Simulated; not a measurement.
# S_i (4-fold void) in MgSc2S4 (Fd-3m), charge −2, part 2 of 2

One charge state (−2) of a self-interstitial in MgSc2S4 (Fd-3m), run in a cell of 56 host atoms with 1 S put in.

Plane-wave PAW DFT, PBEsol; relaxation and single points of a defect supercell at fixed charge in a uniform background.

So far: Set-up; Geometry, PBEsol.

## (2) Geometry, PBEsol (continued)

Level of this step: plane-wave PAW DFT, PBEsol; relaxation of all atoms of a defect supercell at fixed charge in a uniform background.

The steps of the relaxation:

```
step  energy less that of the first step (eV)  largest force component (eV/Å)
   1                                   0.0000                          2.8169
   2                                  -1.4874                          1.5256
   3                                  -2.3855                          0.9191
   4                                  -2.6846                          0.6629
   5                                  -2.7223                          0.3271
   6                                  -2.9375                          0.5137
   7                                  -2.9845                          0.3969
   8                                  -3.0493                          0.2598
   9                                  -3.1233                          0.1508
  10                                  -3.1371                          0.3363
  11                                  -3.1542                          0.1236
  12                                  -3.1607                          0.0946
  13                                  -3.1796                          0.2462
  14                                  -3.1644                          0.8631
  15                                  -3.2143                          0.2244
  16                                  -3.2139                          0.2268
  17                                  -3.2334                          0.1064
  18                                  -3.2353                          0.0416
  19                                  -3.2357                          0.0312
  20                                  -3.2362                          0.0056
```

Relaxation steps 14, 16 were tried and not accepted.

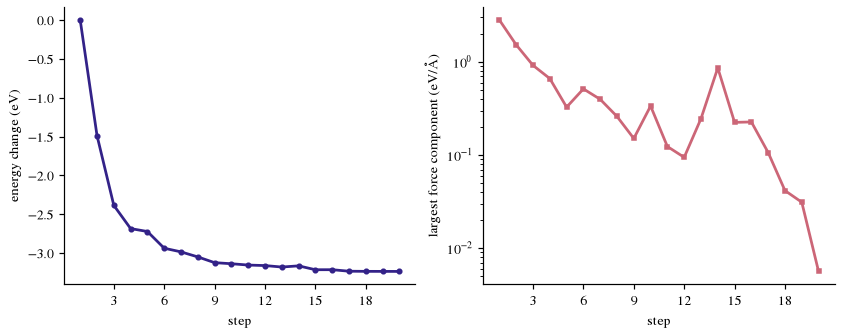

Energy and largest force along the relaxation.

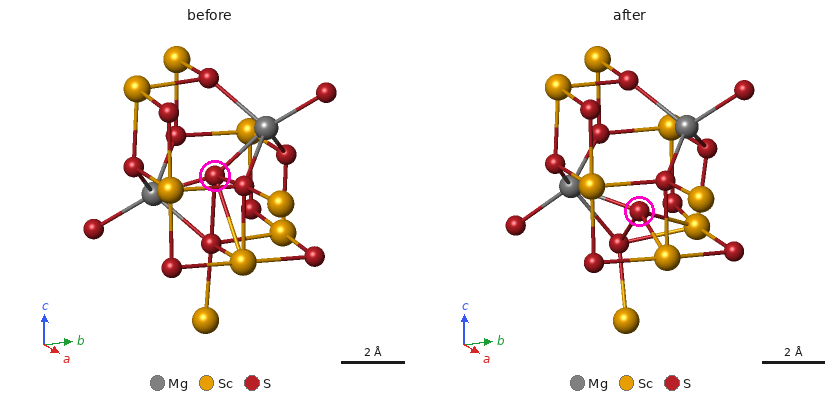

Before and after: the atoms that start within 5 Å of the centre. S57, which moves most, is ringed if it is among them.

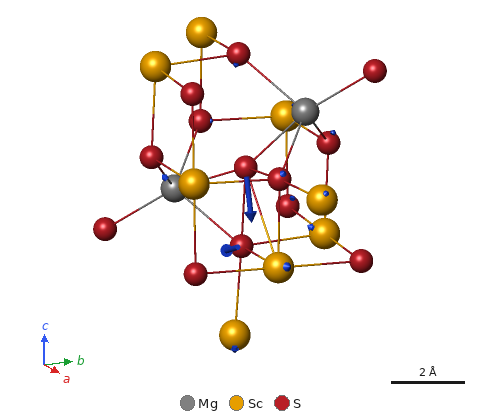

Displacements in the relaxation from the typed sites near the centre, scaled, the mean shift taken out; the longest in the cell stands for 1.27 Å.

The atoms that moved most (Å, from the sites as typed, ahead of the random displacement, the mean shift of all atoms taken out):

```
atom      dx      dy      dz  length
 S57   0.166   0.107  -1.253   1.269
 S49  -1.045   0.048  -0.416   1.125
Sc17   0.249   0.029   0.074   0.261
 Sc9  -0.037   0.023  -0.198   0.202
 Mg1  -0.086  -0.111   0.141   0.198
Sc21  -0.041  -0.170   0.087   0.195
 S39   0.169  -0.025   0.048   0.178
 S25   0.113  -0.005   0.103   0.153
```

The largest force component ends at 0.0056 eV/Å, within the tolerance of 0.02 eV/Å. The energy fell by 3.24 eV, counted from the randomly displaced start.

Neighbours of S57 at the end:

```
atom  distance (Å)
 S49         2.135
Sc17         2.515
 Mg1         2.540
Sc21         2.608
 S25         2.833
 S53         3.244
 Mg5         3.281
 S29         3.359
 S46         3.398
```

Among the atoms that came to bonding distance: S49–S57 2.13 Å (from 2.36).

## (3) Levels and charges at this geometry

The relaxed structure is kept and the sampling changed to a 2×2×2 shifted mesh. This run also reports how far each state near the gap is spread, and the spin density at the nuclei.

The sampling is now a 2×2×2 shifted mesh.

The input, qm2_M2.point/input.yaml:

```yaml
crystal:
  checkpoint: "../qm2_M2.relax.run"
  host: checkpoint
total_charge: -2
basis:
  ecutwfc: 420
  xc_grid: 2
hamiltonian:
  xc: pbesol
kpoints:
  mp_grid: { grid: [2, 2, 2], shift: [0.5, 0.5, 0.5] }
magnetization:
  spin_polarized: true
  initial_magnetization: 2
  spin_locking: { lock_magnetization: hard }
scf:
  occupations: { method: fermi_dirac, width: 0.01 }
  max_iter: 60
output:
  forces: true
  eigenvalues: true
  charged_corrections:
    epsilon: 6.61
    static_epsilon: 15.67
    defect_position: [0.161988, 0.125, 0.088012]
  eigenstates: { localisation: true }
  populations: true
  efg: {}
checkpoint:
  read: "../qm2_M2.relax.run"
  write: "../qm2_M2.point.run"
  compress: false
  write_wavefunctions: false
  write_every: 100000
```

Run with:

```bash
$ dft run input.yaml --threads 4 --pin off --max-ram 14131MiB --backend cpu --events-out ev --progress --plain --runs-dir out
```

Numbers of over 12 decimals in the logs are rounded to 6 here.

Log:

```text
[...]
crystal.checkpoint: the structure is that of <dir>, a `relax` run, at its step 20: its result, under pbesol at a charge of -2 e; 57 atoms read, 0 with a starting moment; crystal.structure_sha256 for this input is
[...]
Crystal: 57 atoms, lattice volume = 1184.527 Å³
Basis set: ecut = 420 eV, 23031 PW (Γ), exchange–correlation on 144×144×144 points (8 copies of the dense FFT grid, shifted against one another)
Bands: 286, of which v1, the nominal top of the filled ones, is band 228 counted from 1 (227 counted from 0)
Symmetry: 1 space group operations
[...]
k-points: 4 of 8 (time reversal used)
[...]
Stability of the state it starts from, as read at its close in the collinear treatment: not read negative (Ritz values of 1 − χ₀K, real part plus size of imaginary part, from 1.1 to 1.9, by its mixing steps under no symmetry); [...]
Starting moments: Σ|m| = 2 μB on 57 of 57 sites; this step starts from the density that it was given
[...]
iter 1 solved again at ethr=5.56e-6 eV; its pass at ethr=3.10e-3 eV (dr2=2.53e-2 eV) is discarded
[...]
SCF iter   9: F=-78364.978290 eV  HF=-78364.978290 eV  |F-HF|=6.78e-9  |Δ(HF+E_count)|=   2.05e-8  Δρ=4.31e-7 (↑4.31e-7 ↓3.09e-7)  dr2=1.35e-8  dr2_m=1.59e-10  M=2.000 μB ∫|m|=2.122 μB  ethr=9.37e-12  ⟨swp⟩=3.0  Hψ=4937  notcnv=0
SCF 1 converged in 9 iterations: F = -78364.978290 eV  dr2 = 1.35e-8
[...]
SCF converged after 9 iterations
[...]
Magnetization: 2.0000 μB (229.0000 up, 227.0000 down)
Absolute magnetization: 2.1239 μB (∫|ρ↑−ρ↓|, with the PAW one-centre terms)
[...]
Per-site moments (μB) at R_I (Å): [(0.00586457, 0.992192), (0.00713658, 1.000021), (0.00872573, 1.004803), [... 54 left out ...]
Free energy (F): -78364.978290 eV
[...]
Internal energy: -78364.975274 eV  (E = F + TS)
E sigma→0 (E₀):  -78364.976782 eV
Entropy (-TS):   -0.003015 eV (-0.053 meV/atom)
Fermi energy:    8.063915 (↑ 8.131934, ↓ 7.125628) eV
[...]
--- Forces (eV/Å), atoms counted from 1 ---
  atom   1  Mg     0.00249897    -0.02122158    -0.00010479
  atom   2  Mg     0.00518469     0.01372433    -0.00379753
  [... 2 atoms left out ...]
  atom   5  Mg     0.00410114     0.01789676    -0.00129520
  [... 15 atoms left out ...]
  atom  21  Sc     0.00172259     0.04819722     0.01265795
  [... 3 atoms left out ...]
  atom  25  S     -0.04405185     0.03194505     0.02380671
  [... 9 atoms left out ...]
  atom  35  S     -0.01594413    -0.01309283     0.04471139
  [... 1 atom left out ...]
  atom  37  S     -0.01080477    -0.00119108     0.00504512
  [... 8 atoms left out ...]
  atom  46  S     -0.00074780     0.01279498     0.00272578
  [... 2 atoms left out ...]
  atom  49  S      0.02063506    -0.08125329     0.02001405
  [... 3 atoms left out ...]
  atom  53  S      0.02168640    -0.00618143    -0.00883278
  [... 3 atoms left out ...]
  atom  57  S     -0.04314060     0.02670198    -0.01453167
  max |Σ_I F_I| component: 4.83e-6 eV/Å
--- PAW observables at the nuclei: V_zz in 10²¹ V/m², potentials from the cell's mean, atoms counted from 1 ---
  atom   1  Mg V_zz =    +1.479625   η = 0.3424   by run symmetry: allowed
            electrostatic potential = -1100.760317 V   contact ρ = 7763.424096 e/Å³   contact ρ_s (e/Å³): all electrons +0.273116, valence +0.270624
  [... 6 lines on atoms farther from the defect left out ...]
  atom   5  Mg V_zz =    -0.402322   η = 0.8900   by run symmetry: allowed
[...]
atom  21  Sc V_zz =    +1.140136   η = 0.8478   by run symmetry: allowed
[...]
atom  25  S  V_zz =    -2.011299   η = 0.3337   by run symmetry: allowed
[...]
atom  35  S  V_zz =    +2.065109   η = 0.5173   by run symmetry: allowed
[...]
atom  37  S  V_zz =    +2.175541   η = 0.7569   by run symmetry: allowed
[...]
atom  46  S  V_zz =    +2.030684   η = 0.4839   by run symmetry: allowed
[...]
atom  49  S  V_zz =   +22.070721   η = 0.1274   by run symmetry: allowed
[...]
atom  53  S  V_zz =    +2.206439   η = 0.9355   by run symmetry: allowed
[...]
atom  57  S  V_zz =   +22.203648   η = 0.1397   by run symmetry: allowed
[...]
--- Charged-cell corrections in eV (Makov–Payne, q = -2.000 e, ε = 6.610 of the electrons, 15.670 with the ions) ---
[...]
E_corr1          = +1.168343  (monopole, q²α_M/2εL)
  F Makov-Payne    = n/a  (the rows are of the electrons' constant alone; dft place-levels tells what screens the charge)
[...]
--- Band table (eV; the first three rows and the last of 8) ---
[...]
[... further k-points left out ...]
--- Löwdin populations: 57 sites ---
  site symbol       q [e]    m [muB]
     0     Mg      8.5579     0.0144
     1     Mg      8.5789     0.0157
  [... 2 atoms left out ...]
     4     Mg      8.5791     0.0176
  [... 15 atoms left out ...]
    20     Sc     10.2628     0.0932
  [... 3 atoms left out ...]
    24      S      6.6719    -0.0030
  [... 9 atoms left out ...]
    34      S      6.6999    -0.0022
  [... 1 atom left out ...]
    36      S      6.7101     0.0004
  [... 8 atoms left out ...]
    45      S      6.7077    -0.0007
  [... 2 atoms left out ...]
    48      S      6.3257     0.0146
  [... 3 atoms left out ...]
    52      S      6.6983    -0.0019
  [... 3 atoms left out ...]
    56      S      6.3303     0.0153
  spilling = 0.005509 (of n_electrons = 456.000000)
```

It took 3 min on 4 threads of Arm Neoverse V2, shared host; peak memory 6.4 GiB.

In the SCF lines HF is the Harris–Foulkes energy and dr2 the Hartree energy of the density residual, in eV; the loop may stop once dr2 is under the threshold and the program's other checks hold. Hψ counts applications of the Hamiltonian.

Under PBEsol at a 2×2×2 shifted mesh the largest force component on this structure is 0.08 eV/Å.

From eigenstates.tsv, first k-point; energies on the run's zero. The participation number counts the atoms that a state is spread over, of 57; bands count from 0.

```
spin  band  energy (eV)  occupation  participation  largest share on  share
down   221        5.636        1.00           33.7               S44   0.08
down   222        5.710        1.00           28.9               S27   0.07
down   223        5.726        1.00           28.2               S49   0.08
down   224        5.933        1.00           34.9               S29   0.05
down   225        5.967        1.00           37.0               S43   0.04
down   226        6.133        1.00           10.4               S57   0.19
down   227        8.022        0.00           38.3               Sc9   0.05
down   228        8.140        0.00           29.6              Sc19   0.07
down   229        8.223        0.00           25.8              Sc18   0.08
down   230        8.308        0.00           31.1              Sc21   0.07
down   231        8.330        0.00           31.5              Sc14   0.07
  up   223        5.713        1.00           29.5               S49   0.08
  up   224        5.925        1.00           34.9               S29   0.05
  up   225        5.957        1.00           37.1               S43   0.04
  up   226        6.118        1.00           10.7               S57   0.19
  up   227        7.933        1.00           37.5               Sc9   0.06
  up   228        8.037        1.00           28.2              Sc19   0.08
  up   229        8.172        0.02           25.8              Sc18   0.08
  up   230        8.225        0.00           31.0              Sc21   0.07
  up   231        8.255        0.00           30.9              Sc14   0.07
  up   232        8.348        0.00           28.1              Sc13   0.07
  up   233        8.483        0.00           25.6              Sc17   0.08
```

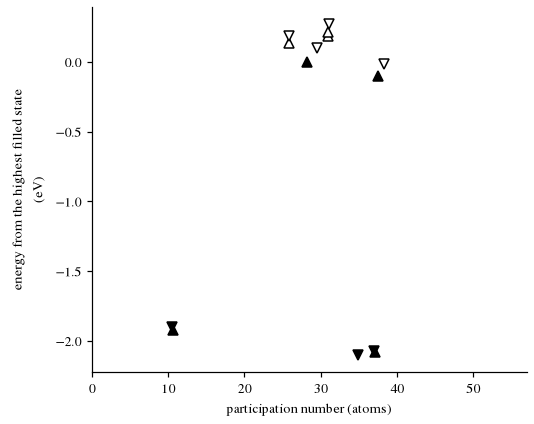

States next to the filling edge at the first k-point: energy against spread. Filled marks are occupied, open marks empty; triangles up and down are the spins.

Valence electrons by atom (Löwdin), nearest atoms first, with the excess over far atoms of the same element, which can also hold differences between inequivalent host sites (the log counts sites from 0):

```
atom  distance from the centre (Å)  electrons  excess
 S57                          1.27      6.330  -0.392
 Mg5                          2.36      8.579  -0.001
 Mg1                          2.43      8.558  -0.022
 S25                          2.49      6.672  -0.050
 S46                          2.82      6.708  -0.015
 S53                          2.89      6.698  -0.024
 S37                          3.04      6.710  -0.012
 S49                          3.07      6.326  -0.397
```

The largest moments in the atoms' spheres: Sc19 0.09, Sc11 0.08, Sc16 0.07, Sc9 0.07, Sc14 0.06, Sc17 0.06 μB.

Isotropic hyperfine couplings from the contact spin densities (Fermi contact term with core polarisation, no dipolar part), the largest:

```
atom  isotope  distance from the centre (Å)  contact spin density (e/Å³)  A (MHz)
 Mg3     25Mg                          5.83                        0.402     -8.2
 Mg7     25Mg                          5.72                        0.361     -7.3
 Mg5     25Mg                          2.36                        0.358     -7.3
 Mg8     25Mg                          6.16                        0.352     -7.1
 Mg2     25Mg                          6.16                        0.330     -6.7
 Mg4     25Mg                          5.44                        0.321     -6.5
 Mg6     25Mg                          5.38                        0.302     -6.1
 Mg1     25Mg                          2.43                        0.273     -5.5
 S49      33S                          3.07                       0.0942      2.4
 S57      33S                          1.27                       0.0942      2.4
```

From the caveats of place-levels on the PBEsol run of this state at a 2×2×2 shifted mesh, each cut to its opening words:

- charge −2 (2 μB): it parts from the run at its places by a charge that spreads by about 4.3 Å along one vector (1.8 Å or more is wide), by its potential at epsilon 6.61, taken [...]
- charge −2 (2 μB): its displacements don't fall off away from the defect: farther atoms stand 0.035 Å off the host's places
- charge −2 (2 μB): its moments are held at its close (magnetization.spin_locking), by a field of 0.060 eV a Bohr magneton, and its energy and levels are of the state that this [...]

## (4) Outcome

```
charge                                                                 : −2
total moment                                                           : 2.00 μB, locked in the input
energy over the lowest state of this charge, uncorrected               : 0.50 eV
energy gained in the first finished relaxation of this state as set up : 3.24 eV, from the start as set up
largest displacement from the places given at the start                : 1.27 Å
neighbours of S57                                                      : S 2.13, Sc 2.51, Mg 2.54, Sc 2.61, S 2.83, S 3.24, Mg 3.28 Å
states at the filling edge                                             : filled in part
```

At charge −2 the cell relaxes by 3.24 eV from its start (a figure that depends in part on that start) in its first finished relaxation; after the last one (PBEsol) atoms stand up to 1.27 Å from the places given at the start. place-levels (PBEsol) holds charge −2 at 0 μB (lowest) and 2 μB (0.33 eV over the lowest), and puts (−1/−2) at 2.22 eV (with band filling) above the valence top, with a gap of 1.46 eV. Another run of this charge, with another spin or start, lies 0.50 eV lower under PBEsol at a 2×2×2 shifted mesh, so this is not the ground state. The energy fell by 3.236 eV from the randomly displaced start; against the sites as typed, S57 ends farthest off, by 1.27 Å, once the mean shift is taken out. S57 ends 1.27 Å from where it was put, so the defect's name tells the start alone. Under PBEsol at a 2×2×2 shifted mesh, some levels at the filling edge are filled in part, under a smearing of 0.01 eV. Under PBEsol the spin or a carrier reads as spread out; as far as it is, those hyperfine couplings shrink as the cell grows and aren't those of a centre alone. Keep in mind: PBEsol makes the gap too small and tends to spread out bound carriers.

[Logs are printed without paths, hosts, clocks, repeated set-up lines and the standing remarks that a program may print on its own settings, such as how far it seeks lower states.]

[Hosts, paths, dates, database ids (printed as entryN), source tags and the programs' standing remarks are cut or masked in the printed files.]

[A defect's name tells the site on which it was built; relaxed atoms can leave that site.]

[For some hosts the program warned that the k-mesh of the response run may be too coarse for force constants and the static dielectric constant; such warnings are not shown here.]
